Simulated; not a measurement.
**MgIn2O4 (Fd-3m): refractive index against wavelength**

The refractive index of MgIn2O4 (Fd-3m) below the direct gap (1.73 eV on the mesh) is read from one computed spectrum, n = √(Re ε).

It takes space group Fd-3m (No. 227, cubic). The conventional cell has a = 9.060 Å, b = 9.060 Å, c = 9.060 Å, α = 90.00°, β = 90.00°, γ = 90.00°. In on site c has 6 O at 2.21 Å as nearest neighbours. Mg on site b has 4 O at 2.05 Å as nearest neighbours. Around O on site e lie 1 Mg at 2.05 Å and 3 In at 2.21 Å.

Method: PBEsol, independent particles, k-mesh 4×4×4 with interpolation inside its cells, Gaussian parameter 0.1 eV.

Launch of the response step: `dft run input.yaml --threads 8 --pin off --max-ram 16384MiB --backend cpu --events-out ev --progress --plain --runs-dir out`. The run took 20 s, on 8 threads of Arm Neoverse V2, on a shared host.

| wavelength (nm) | photon energy E (eV) | n |
| --- | --- | --- |
| 3000 | 0.413 | 2.1034 |
| 2000 | 0.620 | 2.1083 |
| 1550 | 0.800 | 2.1144 |
| 1310 | 0.946 | 2.1208 |
| 1064 | 1.165 | ? |

In the single-oscillator model n² − 1 = E₀E_d/(E₀² − E²), so 1/(n² − 1) = E₀/E_d − E²/(E₀E_d) is linear in E².

Working, on the rows shown:

| x = E² (eV²) | y = 1/(n² − 1) |
| --- | --- |
| 0.170801 | 0.292031 |
| 0.384302 | 0.290282 |
| 0.639837 | 0.288127 |
| 0.895757 | 0.285895 |

Means: x̄ = 0.52267, ȳ = 0.28908. Σ(x − x̄)(y − ȳ) = -0.002505, Σ(x − x̄)² = 0.2959. Slope = -0.002505 / 0.2959 = -0.008466; intercept = ȳ − slope · x̄ = 0.29351. Turned back into n, the line misses the rows shown by at most 0.0001.

Problem. Fill in the last column of the withheld row.

Solution. At x = 1.3578 the line gives y = 0.28201, that is 2.1321. The run gave 2.1328, so the extrapolation is off by 0.00068, 2 % of the range in the table.

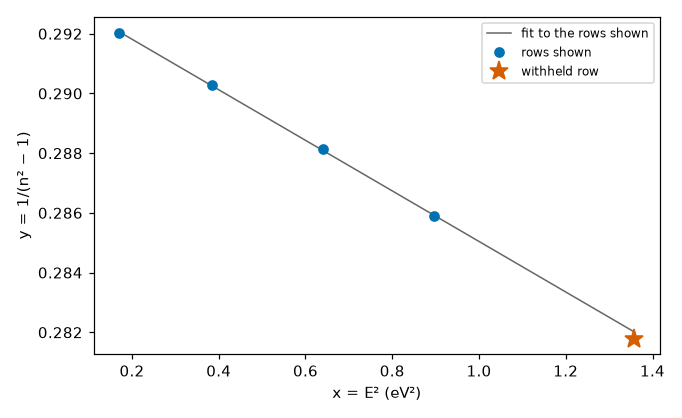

Refitted with all rows, the slope is -0.008646 and the intercept 0.29359. These give E₀ = √(intercept/−slope) = 5.83 eV and E_d = E₀/intercept = 19.8 eV; E₀ is 3.4 times the direct gap. The electronic limit at long wavelengths, without lattice vibrations, is n = √(1 + 1/intercept) = 2.099. Excitons are left out and so are local fields; PBEsol gaps are as a rule too small. Spin-orbit coupling is left out.
